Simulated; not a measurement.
# In: substituted relatives, part 2 of 4

What happens to the structure of In under In → Ga; In → Sc; In → Sb? Each swap replaces an element on all its sites; cell and atoms are relaxed again.

DFT PBE+D3(BJ), scalar-relativistic, plane waves, PAW.

## (7) Rough relaxation on the coarse mesh (Sc)

input.yaml

```yaml
crystal:
  lattice:
    - [3.7659945454, 0.0, 0.0]
    - [-1.8829972727, 3.2614469469, 0.0]
    - [0.0, 0.0, 12.3207093244]
  atoms:
    - { symbol: Sc, position: [0.0, 0.0, 0.0] }
    - { symbol: Sc, position: [0.3333333333, 0.6666666667, 0.25] }
    - { symbol: Sc, position: [0.0, 0.0, 0.5] }
    - { symbol: Sc, position: [0.6666666667, 0.3333333333, 0.75] }
basis:
  ecutwfc: 420
kpoints:
  mp_grid: { grid: [6, 6, 2] }
hamiltonian:
  xc: pbe
  dispersion: d3bj
scf:
  occupations: { method: gaussian, width: 0.1 }
output:
  forces: true
  stress: true
  eigenvalues: true
relax:
  adjacent_minimum: "off"
  f_tol: 0.05
  max_steps: 60
  cell: { stress_tol: 0.5 }
```

On the command line:

```sh
$ dft run input.yaml --threads 1 --pin off --max-ram 2560MiB --backend cpu --events-out ev --progress --plain --runs-dir out
```

Log:

```text
Warning: RAYON_NUM_THREADS=1 ignored (pool sized by the plan → 1); use --threads N
[... 2 set-up lines as earlier in the session ...]
Pseudopotential: Sc, paw, valence charge 11, recommended cutoff 420 eV (normal), Sc.paw
[... 5 set-up lines as earlier in the session ...]
Crystal: 4 atoms, lattice volume = 151.330 Å³
Basis set: ecut = 420 eV, 2969 PW (Γ), exchange–correlation on 54×54×180 points (8 copies of the dense FFT grid, shifted against one another)
Bands: 27, of which v1, the nominal top of the filled ones, is band 22 counted from 1 (21 counted from 0)
[... 1 set-up line as earlier in the session ...]
Space group: P63/mmc (ITA 194), of the structure as read, at distance tolerance 5.3e-5 Å
k-points: 14 of 72
Non-local potential: Sc, projectors of the file, l = 0: 3, l = 1: 2, l = 2: 3, l = 3: 1
[... 1 set-up line as earlier in the session ...]
PAW one-centre angular grid: Sc, 590 points (default); XC on 64 Gauss nodes
[... 3 set-up lines as earlier in the session ...]
SCF iter   1: F=—  HF=-8541.723175 eV  |F-HF|=—  |Δ(HF+E_count)|=         —  Δρ=1.80e-3  dr2=4.77e-3  ethr=1.77e-3  ⟨swp⟩=5.6  Hψ=1596  notcnv=0
preconditioner: auto → Kerker (q_TF=auto, 2.221 Å⁻¹)  [metal: Δε(μ)=0.041 eV  Ē_g=1.591 eV  σ=0.100 eV  W_gap=0.23  n_scr=38 (ndim 8)  ℏωp=10.5 eV  f_vac=0.000  D(μ)=12.34/eV (n_scr^D=134)]
SCF iter   2: F=—  HF=-8541.725780 eV  |F-HF|=—  |Δ(HF+E_count)|=   2.61e-3  Δρ=1.22e-3  dr2=2.94e-3  ethr=1.08e-5  ⟨swp⟩=2.1  Hψ=543  notcnv=0
SCF iter   3: F=—  HF=-8541.726140 eV  |F-HF|=—  |Δ(HF+E_count)|=   3.60e-4  Δρ=5.92e-4  dr2=7.43e-4  ethr=6.68e-6  ⟨swp⟩=1.8  Hψ=396  notcnv=0
SCF iter   4: F=—  HF=-8541.726248 eV  |F-HF|=—  |Δ(HF+E_count)|=   1.08e-4  Δρ=1.79e-4  dr2=7.21e-5  ethr=1.69e-6  ⟨swp⟩=1.8  Hψ=422  notcnv=0
SCF iter   5: F=—  HF=-8541.729256 eV  |F-HF|=—  |Δ(HF+E_count)|=   3.01e-3  Δρ=2.15e-4  dr2=1.39e-4  ethr=1.64e-7  ⟨swp⟩=2.1  Hψ=466  notcnv=0
SCF iter   6: F=—  HF=-8541.729244 eV  |F-HF|=—  |Δ(HF+E_count)|=   1.15e-5  Δρ=1.59e-4  dr2=7.49e-5  ethr=1.64e-7  ⟨swp⟩=1.0  Hψ=378  notcnv=0
SCF iter   7: F=—  HF=-8541.729230 eV  |F-HF|=—  |Δ(HF+E_count)|=   1.43e-5  Δρ=6.17e-5  dr2=9.52e-6  ethr=1.64e-7  ⟨swp⟩=2.2  Hψ=511  notcnv=0
SCF iter   8: F=-8541.729228 eV  HF=-8541.729228 eV  |F-HF|=1.27e-8  |Δ(HF+E_count)|=   1.85e-6  Δρ=6.87e-6  dr2=8.74e-8  ethr=2.27e-10  ⟨swp⟩=5.2  Hψ=1702  notcnv=0
SCF 1 converged in 8 iterations: F = -8541.729228 eV  dr2 = 8.74e-8
relax step   1: F+E_penalty+E_count = -8541.72922794 eV  Δ(F+E_penalty+E_count) = +0.000e0 eV  max|allowed force component| = 3.123e-17 eV/Å  Δτ_max = 0.0000 Å  P = -11.754 GPa  Ω = 151.330 Å³  (8 SCF iters, dr2 threshold 1.00e-7 eV, accepted)
Crystal: 4 atoms, lattice volume = 131.336 Å³
Basis set: ecut = 420 eV, 2547 PW (Γ), exchange–correlation on 54×54×180 points (8 copies of the dense FFT grid, shifted against one another)
[... 2 set-up lines as earlier in the session ...]
iter 1 solved again at ethr=1.67e-5 eV; its pass at ethr=3.10e-3 eV (dr2=7.33e-3 eV) is discarded
SCF iter   1: F=—  HF=-8543.153950 eV  |F-HF|=—  |Δ(HF+E_count)|=         —  Δρ=2.02e-3  dr2=8.07e-3  ethr=1.67e-5  ⟨swp⟩=2.1  Hψ=2227  notcnv=0
preconditioner: auto → Kerker (q_TF=auto, 2.274 Å⁻¹)  [metal: Δε(μ)=0.073 eV  Ē_g=1.775 eV  σ=0.100 eV  W_gap=0.38  n_scr=26 (ndim 8)  ℏωp=11.2 eV  f_vac=0.000  D(μ)=9.95/eV (n_scr^D=108)]
SCF iter   2: F=—  HF=-8543.152189 eV  |F-HF|=—  |Δ(HF+E_count)|=   1.76e-3  Δρ=9.35e-4  dr2=1.97e-3  ethr=1.67e-5  ⟨swp⟩=1.9  Hψ=437  notcnv=0
SCF iter   3: F=—  HF=-8543.151838 eV  |F-HF|=—  |Δ(HF+E_count)|=   3.51e-4  Δρ=2.49e-4  dr2=1.16e-4  ethr=4.48e-6  ⟨swp⟩=1.9  Hψ=447  notcnv=0
SCF iter   4: F=—  HF=-8543.151842 eV  |F-HF|=—  |Δ(HF+E_count)|=   4.16e-6  Δρ=5.29e-5  dr2=5.19e-6  ethr=2.63e-7  ⟨swp⟩=1.9  Hψ=441  notcnv=0
SCF iter   5: F=—  HF=-8543.151843 eV  |F-HF|=—  |Δ(HF+E_count)|=   5.35e-7  Δρ=1.90e-5  dr2=1.19e-6  ethr=1.18e-8  ⟨swp⟩=1.9  Hψ=424  notcnv=0
SCF iter   6: F=-8543.151843 eV  HF=-8543.151843 eV  |F-HF|=1.21e-8  |Δ(HF+E_count)|=   6.16e-8  Δρ=4.75e-6  dr2=4.00e-8  ethr=9.09e-10  ⟨swp⟩=5.6  Hψ=1360  notcnv=0
SCF 2 converged in 6 iterations: F = -8543.151843 eV  dr2 = 4.00e-8
relax step   2: F+E_penalty+E_count = -8543.15184284 eV  Δ(F+E_penalty+E_count) = -1.423e0 eV  max|allowed force component| = 1.156e-17 eV/Å  Δτ_max = 0.0000 Å  P = -10.704 GPa  Ω = 131.336 Å³  energy of the carried Pulay correction = +2.266e-3 eV  (6 SCF iters, dr2 threshold 4.00e-7 eV, accepted)
Crystal: 4 atoms, lattice volume = 113.663 Å³
Basis set: ecut = 420 eV, 2209 PW (Γ), exchange–correlation on 54×54×180 points (8 copies of the dense FFT grid, shifted against one another)
iter 1 solved again at ethr=6.27e-6 eV; its pass at ethr=3.10e-3 eV (dr2=2.76e-3 eV) is discarded
SCF iter   1: F=—  HF=-8544.203796 eV  |F-HF|=—  |Δ(HF+E_count)|=         —  Δρ=1.37e-3  dr2=2.94e-3  ethr=6.27e-6  ⟨swp⟩=2.4  Hψ=2376  notcnv=0
preconditioner: auto → Kerker (q_TF=auto, 2.329 Å⁻¹)  [metal: Δε(μ)=0.092 eV  Ē_g=1.937 eV  σ=0.100 eV  W_gap=0.43  n_scr=26 (ndim 8)  ℏωp=12.1 eV  f_vac=0.000  D(μ)=7.62/eV (n_scr^D=66)]
SCF iter   2: F=—  HF=-8544.203493 eV  |F-HF|=—  |Δ(HF+E_count)|=   3.03e-4  Δρ=7.69e-4  dr2=9.40e-4  ethr=6.27e-6  ⟨swp⟩=1.9  Hψ=433  notcnv=0
SCF iter   3: F=—  HF=-8544.203523 eV  |F-HF|=—  |Δ(HF+E_count)|=   3.04e-5  Δρ=1.82e-4  dr2=4.68e-5  ethr=2.14e-6  ⟨swp⟩=1.9  Hψ=444  notcnv=0
SCF iter   4: F=—  HF=-8544.203530 eV  |F-HF|=—  |Δ(HF+E_count)|=   6.42e-6  Δρ=3.96e-5  dr2=2.12e-6  ethr=1.06e-7  ⟨swp⟩=1.3  Hψ=385  notcnv=0
iter 5 did not close the SCF: its close was put off for the readings that it lacked (scf_convergence_deferred on its scf_iter line)
SCF iter   5: F=-8544.203530 eV  HF=-8544.203530 eV  |F-HF|=4.52e-8  |Δ(HF+E_count)|=   3.92e-7  Δρ=7.79e-6  dr2=9.24e-8  ethr=4.82e-9  ⟨swp⟩=1.6  Hψ=408  notcnv=0
SCF iter   6: F=-8544.203530 eV  HF=-8544.203530 eV  |F-HF|=1.64e-8  |Δ(HF+E_count)|=   5.74e-9  Δρ=3.12e-6  dr2=2.42e-8  ethr=2.10e-10  ⟨swp⟩=2.4  Hψ=1169  notcnv=0
the search or the solves at the SCF's close seem to have found levels that the self-consistency loop had missed (the run counts 1). By its estimate they hold under 1e-12 electrons; where the run keeps them, the occupations were computed again with them
SCF 3 converged in 6 iterations: F = -8544.203530 eV  dr2 = 2.42e-8
relax step   3: F+E_penalty+E_count = -8544.20352989 eV  Δ(F+E_penalty+E_count) = -1.052e0 eV  max|allowed force component| = 7.401e-17 eV/Å  Δτ_max = 0.0000 Å  P = -7.821 GPa  Ω = 113.663 Å³  energy of the carried Pulay correction = +4.809e-3 eV  (6 SCF iters, dr2 threshold 4.00e-7 eV, accepted)
Crystal: 4 atoms, lattice volume = 98.252 Å³
Basis set: ecut = 420 eV, 1967 PW (Γ), exchange–correlation on 54×54×180 points (8 copies of the dense FFT grid, shifted against one another)
iter 1 solved again at ethr=4.03e-6 eV; its pass at ethr=3.10e-3 eV (dr2=1.77e-3 eV) is discarded
SCF iter   1: F=—  HF=-8544.728949 eV  |F-HF|=—  |Δ(HF+E_count)|=         —  Δρ=1.25e-3  dr2=1.78e-3  ethr=4.03e-6  ⟨swp⟩=2.8  Hψ=2375  notcnv=0
preconditioner: auto → Kerker (q_TF=auto, 2.386 Å⁻¹)  [metal: Δε(μ)=0.053 eV  Ē_g=2.111 eV  σ=0.100 eV  W_gap=0.29  n_scr=24 (ndim 8)  ℏωp=13.0 eV  f_vac=0.000  D(μ)=7.52/eV (n_scr^D=78)]
SCF iter   2: F=—  HF=-8544.729553 eV  |F-HF|=—  |Δ(HF+E_count)|=   6.04e-4  Δρ=7.90e-4  dr2=5.59e-4  ethr=4.03e-6  ⟨swp⟩=1.4  Hψ=386  notcnv=0
SCF iter   3: F=—  HF=-8544.729857 eV  |F-HF|=—  |Δ(HF+E_count)|=   3.04e-4  Δρ=1.94e-4  dr2=4.66e-5  ethr=1.27e-6  ⟨swp⟩=1.9  Hψ=443  notcnv=0
SCF iter   4: F=—  HF=-8544.729865 eV  |F-HF|=—  |Δ(HF+E_count)|=   8.35e-6  Δρ=5.55e-5  dr2=3.42e-6  ethr=1.06e-7  ⟨swp⟩=1.6  Hψ=396  notcnv=0
iter 5 did not close the SCF: its close was put off for the readings that it lacked (scf_convergence_deferred on its scf_iter line)
SCF iter   5: F=-8544.729866 eV  HF=-8544.729866 eV  |F-HF|=1.32e-7  |Δ(HF+E_count)|=   6.01e-7  Δρ=1.34e-5  dr2=2.13e-7  ethr=7.76e-9  ⟨swp⟩=2.0  Hψ=441  notcnv=0
SCF iter   6: F=-8544.729866 eV  HF=-8544.729866 eV  |F-HF|=4.09e-9  |Δ(HF+E_count)|=   2.93e-8  Δρ=3.24e-6  dr2=1.22e-8  ethr=4.83e-10  ⟨swp⟩=1.9  Hψ=1245  notcnv=0
SCF 4 converged in 6 iterations: F = -8544.729866 eV  dr2 = 1.22e-8
relax step   4: F+E_penalty+E_count = -8544.72986585 eV  Δ(F+E_penalty+E_count) = -5.263e-1 eV  max|allowed force component| = 9.946e-17 eV/Å  Δτ_max = 0.0000 Å  P = -2.377 GPa  Ω = 98.252 Å³  energy of the carried Pulay correction = +7.633e-3 eV  (6 SCF iters, dr2 threshold 4.00e-7 eV, accepted)
Crystal: 4 atoms, lattice volume = 92.674 Å³
Basis set: ecut = 420 eV, 1847 PW (Γ), exchange–correlation on 54×54×180 points (8 copies of the dense FFT grid, shifted against one another)
iter 1 solved again at ethr=2.36e-6 eV; its pass at ethr=3.10e-3 eV (dr2=1.04e-3 eV) is discarded
SCF iter   1: F=—  HF=-8544.768880 eV  |F-HF|=—  |Δ(HF+E_count)|=         —  Δρ=1.04e-3  dr2=1.02e-3  ethr=2.36e-6  ⟨swp⟩=3.0  Hψ=2335  notcnv=0
preconditioner: auto → Kerker (q_TF=auto, 2.410 Å⁻¹)  [metal: Δε(μ)=0.090 eV  Ē_g=2.195 eV  σ=0.100 eV  W_gap=0.40  n_scr=24 (ndim 8)  ℏωp=13.4 eV  f_vac=0.000  D(μ)=5.92/eV (n_scr^D=64)]
SCF iter   2: F=—  HF=-8544.769101 eV  |F-HF|=—  |Δ(HF+E_count)|=   2.21e-4  Δρ=6.32e-4  dr2=2.83e-4  ethr=2.32e-6  ⟨swp⟩=1.1  Hψ=380  notcnv=0
SCF iter   3: F=—  HF=-8544.769202 eV  |F-HF|=—  |Δ(HF+E_count)|=   1.01e-4  Δρ=1.62e-4  dr2=3.11e-5  ethr=6.42e-7  ⟨swp⟩=1.8  Hψ=427  notcnv=0
SCF iter   4: F=—  HF=-8544.769202 eV  |F-HF|=—  |Δ(HF+E_count)|=   6.36e-7  Δρ=3.66e-5  dr2=1.39e-6  ethr=7.07e-8  ⟨swp⟩=1.9  Hψ=437  notcnv=0
iter 5 did not close the SCF: its close was put off for the readings that it lacked (scf_convergence_deferred on its scf_iter line)
SCF iter   5: F=-8544.769203 eV  HF=-8544.769203 eV  |F-HF|=1.68e-8  |Δ(HF+E_count)|=   2.28e-7  Δρ=7.09e-6  dr2=4.72e-8  ethr=3.16e-9  ⟨swp⟩=1.9  Hψ=445  notcnv=0
SCF iter   6: F=-8544.769203 eV  HF=-8544.769203 eV  |F-HF|=2.80e-9  |Δ(HF+E_count)|=   9.75e-9  Δρ=2.03e-6  dr2=4.68e-9  ethr=1.07e-10  ⟨swp⟩=2.3  Hψ=1255  notcnv=0
SCF 5 converged in 6 iterations: F = -8544.769203 eV  dr2 = 4.68e-9
relax step   5: F+E_penalty+E_count = -8544.76920255 eV  Δ(F+E_penalty+E_count) = -3.934e-2 eV  max|allowed force component| = 8.789e-17 eV/Å  Δτ_max = 0.0000 Å  P = +0.616 GPa  Ω = 92.674 Å³  energy of the carried Pulay correction = +8.845e-3 eV  (6 SCF iters, dr2 threshold 4.00e-7 eV, accepted)
Crystal: 4 atoms, lattice volume = 93.718 Å³
Basis set: ecut = 420 eV, 1859 PW (Γ), exchange–correlation on 54×54×180 points (8 copies of the dense FFT grid, shifted against one another)
iter 1 solved again at ethr=6.25e-8 eV; its pass at ethr=3.10e-3 eV (dr2=2.75e-5 eV) is discarded
SCF iter   1: F=—  HF=-8544.770978 eV  |F-HF|=—  |Δ(HF+E_count)|=         —  Δρ=1.37e-4  dr2=1.64e-5  ethr=6.25e-8  ⟨swp⟩=3.3  Hψ=2283  notcnv=0
preconditioner: auto → Kerker (q_TF=auto, 2.405 Å⁻¹)  [metal: Δε(μ)=0.095 eV  Ē_g=2.182 eV  σ=0.100 eV  W_gap=0.43  n_scr=24 (ndim 8)  ℏωp=13.3 eV  f_vac=0.000  D(μ)=5.88/eV (n_scr^D=64)]
SCF iter   2: F=—  HF=-8544.770983 eV  |F-HF|=—  |Δ(HF+E_count)|=   4.70e-6  Δρ=8.34e-5  dr2=5.90e-6  ethr=3.73e-8  ⟨swp⟩=1.0  Hψ=378  notcnv=0
iter 3 did not close the SCF: its close was put off for the readings that it lacked (scf_convergence_deferred on its scf_iter line)
SCF iter   3: F=-8544.770985 eV  HF=-8544.770985 eV  |F-HF|=5.59e-8  |Δ(HF+E_count)|=   2.00e-6  Δρ=1.58e-5  dr2=2.90e-7  ethr=1.34e-8  ⟨swp⟩=2.6  Hψ=580  notcnv=0
iter 4 did not close the SCF: its close was put off for the readings that it lacked (scf_convergence_deferred on its scf_iter line)
SCF iter   4: F=-8544.770985 eV  HF=-8544.770985 eV  |F-HF|=4.58e-9  |Δ(HF+E_count)|=   2.53e-8  Δρ=4.89e-6  dr2=2.45e-8  ethr=6.59e-10  ⟨swp⟩=1.9  Hψ=441  notcnv=0
iter 5 did not close the SCF: its close was put off for the readings that it lacked (scf_convergence_deferred on its scf_iter line)
SCF iter   5: F=-8544.770985 eV  HF=-8544.770985 eV  |F-HF|=5.80e-10  |Δ(HF+E_count)|=   1.70e-9  Δρ=9.89e-7  dr2=1.43e-9  ethr=5.58e-11  ⟨swp⟩=2.1  Hψ=469  notcnv=0
SCF iter   6: F=-8544.770985 eV  HF=-8544.770985 eV  |F-HF|=9.09e-12  |Δ(HF+E_count)|=  1.53e-10  Δρ=2.10e-7  dr2=4.09e-11  ethr=3.25e-12  ⟨swp⟩=1.0  Hψ=875  notcnv=0
SCF 6 converged in 6 iterations: F = -8544.770985 eV  dr2 = 4.09e-11
relax step   6: F+E_penalty+E_count = -8544.77098459 eV  Δ(F+E_penalty+E_count) = -1.782e-3 eV  max|allowed force component| = 1.388e-16 eV/Å  Δτ_max = 0.0000 Å  P = -0.011 GPa  Ω = 93.718 Å³  energy of the carried Pulay correction = +8.609e-3 eV  (6 SCF iters, dr2 threshold 4.00e-7 eV, accepted)
Basis set: ecut = 420 eV, 1859 PW (Γ), exchange–correlation on 48×48×144 points (8 copies of the dense FFT grid, shifted against one another)
[... 1 set-up line as earlier in the session ...]
iter 1 solved again at ethr=2.44e-7 eV; its pass at ethr=3.10e-3 eV (dr2=1.07e-4 eV) is discarded
SCF iter   1: F=—  HF=-8544.767940 eV  |F-HF|=—  |Δ(HF+E_count)|=         —  Δρ=2.88e-4  dr2=9.20e-6  ethr=2.44e-7  ⟨swp⟩=3.2  Hψ=2445  notcnv=0
preconditioner: auto → Kerker (q_TF=auto, 2.405 Å⁻¹)  [metal: Δε(μ)=0.096 eV  Ē_g=2.182 eV  σ=0.100 eV  W_gap=0.43  n_scr=24 (ndim 8)  ℏωp=13.3 eV  f_vac=0.000  D(μ)=5.87/eV (n_scr^D=64)]
SCF iter   2: F=—  HF=-8544.767853 eV  |F-HF|=—  |Δ(HF+E_count)|=   8.69e-5  Δρ=1.52e-4  dr2=2.60e-6  ethr=2.09e-8  ⟨swp⟩=1.2  Hψ=420  notcnv=0
SCF iter   3: F=—  HF=-8544.767859 eV  |F-HF|=—  |Δ(HF+E_count)|=   6.17e-6  Δρ=8.42e-6  dr2=1.30e-8  ethr=5.91e-9  ⟨swp⟩=2.0  Hψ=633  notcnv=0
iter 4 did not close the SCF: its close was put off for the readings that it lacked (scf_convergence_deferred on its scf_iter line)
SCF iter   4: F=-8544.767859 eV  HF=-8544.767859 eV  |F-HF|=5.62e-10  |Δ(HF+E_count)|=   5.60e-9  Δρ=6.63e-7  dr2=1.92e-10  ethr=2.96e-11  ⟨swp⟩=1.9  Hψ=444  notcnv=0
iter 5 did not close the SCF: its close was put off for the readings that it lacked (scf_convergence_deferred on its scf_iter line)
SCF iter   5: F=-8544.767859 eV  HF=-8544.767859 eV  |F-HF|=4.55e-11  |Δ(HF+E_count)|=  6.35e-10  Δρ=2.07e-7  dr2=6.99e-11  ethr=1.00e-12  ⟨swp⟩=2.1  Hψ=453  notcnv=0
SCF iter   6: F=-8544.767859 eV  HF=-8544.767859 eV  |F-HF|=1.82e-12  |Δ(HF+E_count)|=  3.64e-12  Δρ=6.35e-8  dr2=4.94e-12  ethr=1.00e-12  ⟨swp⟩=1.5  Hψ=834  notcnv=0
SCF 7 converged in 6 iterations: F = -8544.767859 eV  dr2 = 4.94e-12
relax step   7: F+E_penalty+E_count = -8544.76785900 eV  Δ(F+E_penalty+E_count) = +3.126e-3 eV  max|allowed force component| = 1.596e-16 eV/Å  Δτ_max = 0.0000 Å  P = -0.043 GPa  Ω = 93.718 Å³  stress off target by 9.97e-2 GPa  SCF on the basis re-selected at this cell (its energy is not comparable with the rows above)  (6 SCF iters)
basis re-selected at this cell: Δ(F+E_penalty+E_count) = +3.126e-3 eV, ΔP = -0.033 GPa vs the last step (what re-selecting the basis moved, of the pressure what is left beyond the Pulay correction that the steps carried, after the strain that the cell walked since its last selection, with what the two solves' SCF thresholds leave and, on support functions, any second-order correction that the steps lacked; it is no measure of the basis error at this ecutwfc). The dense FFT grid was sized anew with the basis: this SCF ran on 24×24×72 points, the steps before it on 27×27×90, so part of this shift can come from that change (see relax.cell in the input reference). This SCF's stress stands 9.97e-2 GPa from its target on what of the cell is left free (relax.cell.stress_tol is 5.00e-1 GPa) and its largest allowed force component is 1.60e-16 eV/Å (relax.f_tol is 5.00e-2 eV/Å): within both
SCF converged after 6 iterations
Free energy (F): -8544.767859 eV
Harris-Foulkes:  -8544.767859 eV  (|F-HF|=1.82e-12)
Internal energy: -8544.738505 eV  (E = F + TS)
E sigma→0 (E₀):  -8544.753182 eV
Entropy (-TS):   -0.029354 eV (-7.338 meV/atom)
Fermi energy:    9.882956 eV
--- Per-component energies (eV) ---
  E_band       = -644.419362
  E_kinetic    = 1044.859408
  E_local      = -3289.827787  (includes V_loc(G=0)·N_el)
  E_nonlocal   = 334.245438
  E_hartree    = 1124.049075
  E_xc         = -417.390234
  E_vxc        = -516.716059  (∫ρ·V_xc dr)
  E_paw        = -3822.537158  (= ΣΔE_a)
  E_vpaw       = -465.078508  (= ΣTr[D̂ρ^β])
  E_aug_tail   = 0.000040  (compensation charges beyond the density's cutoff)
  E_ewald      = -3516.501424
  E_disp       = -1.635864  (pairwise vdW)
  E_smearing   = -0.029354  (= −TS)
  E_closure    = 0.000000  (closes the sum)
  Σ components = -8544.767859   (vs F -8544.767859, Δ=0.00e0)
--- Forces (eV/Å), atoms counted from 1 ---
  atom   1  Sc     0.00000000     0.00000000    -0.00000000
  atom   2  Sc    -0.00000000     0.00000000     0.00000000
  atom   3  Sc     0.00000000    -0.00000000     0.00000000
  atom   4  Sc    -0.00000000    -0.00000000    -0.00000000
  max |Σ_I F_I| component: 2.78e-17 eV/Å
--- Stress (GPa, compression-positive) ---
       -0.014967      -0.000000       0.000000
       -0.000000      -0.014967      -0.000000
        0.000000      -0.000000      -0.099727
  P = ⅓ Tr σ = -0.0432 GPa (-0.432 kbar)
--- Band table (eV; the first three rows and the last of 14) ---
  k-point 0: bands = ["-39.4223", "-39.3801", "-39.3788", "-39.3362", "-18.2961", "-18.0626", "-18.0278", "-17.8860", "-17.8860", "-17.8554", "-17.8554", "-17.8396", "-17.8396", "-17.8087", "-17.8087", "-17.7844", "4.6341", "6.2083", "6.2347", "8.1489", "10.5271", "10.7894", "10.8483", "11.3601", "11.3601", "11.3719", "11.3719"]
  k-point 1: bands = ["-39.4098", "-39.4098", "-39.3489", "-39.3489", "-18.2240", "-18.2240", "-17.8753", "-17.8753", "-17.8753", "-17.8753", "-17.8615", "-17.8615", "-17.8196", "-17.8196", "-17.8196", "-17.8196", "5.0653", "5.0653", "7.5776", "7.5776", "10.4388", "10.4388", "11.4581", "11.4581", "11.4713", "11.4713", "11.4713"]
  k-point 2: bands = ["-39.4069", "-39.3698", "-39.3685", "-39.3311", "-18.2551", "-18.0874", "-18.0584", "-17.9604", "-17.9121", "-17.9001", "-17.8981", "-17.8739", "-17.8696", "-17.8580", "-17.8194", "-17.8031", "5.2509", "6.7295", "6.7540", "8.6506", "10.0086", "10.3993", "10.6881", "10.8401", "11.0069", "11.1503", "11.6184"]
  k-point 13: bands = ["-39.3336", "-39.3336", "-39.3322", "-39.3322", "-18.1736", "-18.1736", "-18.1325", "-18.1325", "-18.0742", "-18.0742", "-18.0459", "-18.0459", "-17.9169", "-17.9169", "-17.8984", "-17.8984", "9.2831", "9.2831", "9.3062", "9.3062", "9.3656", "9.3656", "9.4628", "9.4628", "10.5146", "10.5146", "10.6159"]
--- Relaxed structure (6 steps of the walk, 6 accepted, 1 SCFs on fresh bases) ---
  F+E_penalty+E_count = -8544.76785900 eV   max|allowed force component| = 1.596e-16 eV/Å   (the final SCF, on the basis selected at the relaxed cell)
  cell:  # Å, volume = 93.7178 Å³
    - [3.2559529378353167, 7.196723373874768e-34, 0.0]
    - [-1.6279764689176583, 2.81973795769196, 0.0]
    - [0.0, 0.0, 10.20787569238735]
  atoms:
    - { symbol: Sc, position: [-2.059981411870587e-34, -3.687636642029052e-34, -5.190195710411873e-37] }
    - { symbol: Sc, position: [0.3333333333333333, 0.6666666666666667, 0.25] }
    - { symbol: Sc, position: [9.881854487802485e-35, -5.75135990041228e-35, 0.5] }
    - { symbol: Sc, position: [0.6666666666666667, 0.33333333333333326, 0.75] }
```

It took 20 s on 1 thread of Arm Neoverse V2, shared host; peak memory 0.39 GiB.

Relaxation path:

```csv
step,E - E(step 1) (eV/cell),largest force component (eV/Å),pressure (GPa),volume (Å³)
1,0.0000,0.0000,-11.75,151.33
2,-1.4226,0.0000,-10.70,131.34
3,-2.4743,0.0000,-7.82,113.66
4,-3.0006,0.0000,-2.38,98.25
5,-3.0400,0.0000,0.62,92.67
6,-3.0418,0.0000,-0.01,93.72
7,-3.0386,0.0000,-0.04,93.72
```

Step 1 is the start. Step 7 repeats the geometry before it on a plane-wave basis chosen anew for that cell, so its energy need not be comparable with the rows above.

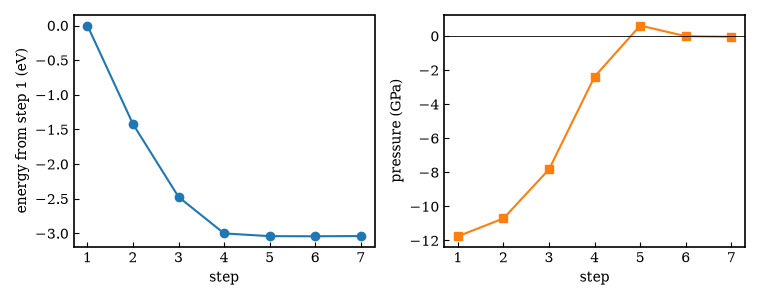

Energy and pressure along the relaxation.

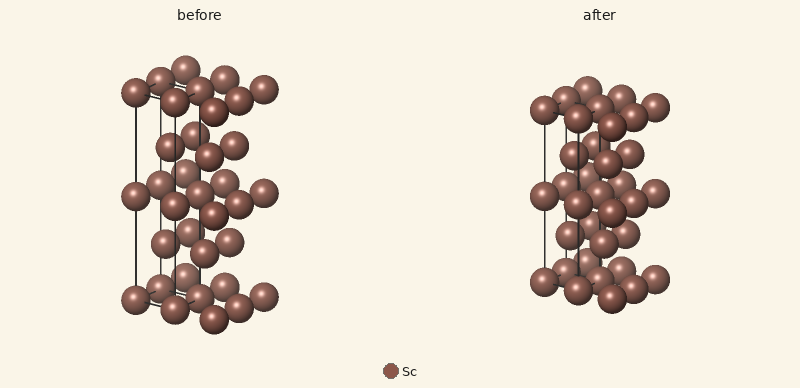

Before and after, at one scale.

|  | before | after | change |
| --- | --- | --- | --- |
| a (Å) | 3.766 | 3.256 | -13.5 % |
| b (Å) | 3.766 | 3.256 | -13.5 % |
| c (Å) | 12.321 | 10.208 | -17.1 % |
| volume (Å³/atom) | 37.83 | 23.43 | -38.1 % |
| shortest distance (Å) | 3.766 | 3.170 | -15.8 % |
| space group (0.01 Å) | P6_3/mmc | P6_3/mmc | same |

Forces and stress were held to the start's 24 operations: a distortion of lower symmetry was not tested.

(Continued in part 3 of 4.)
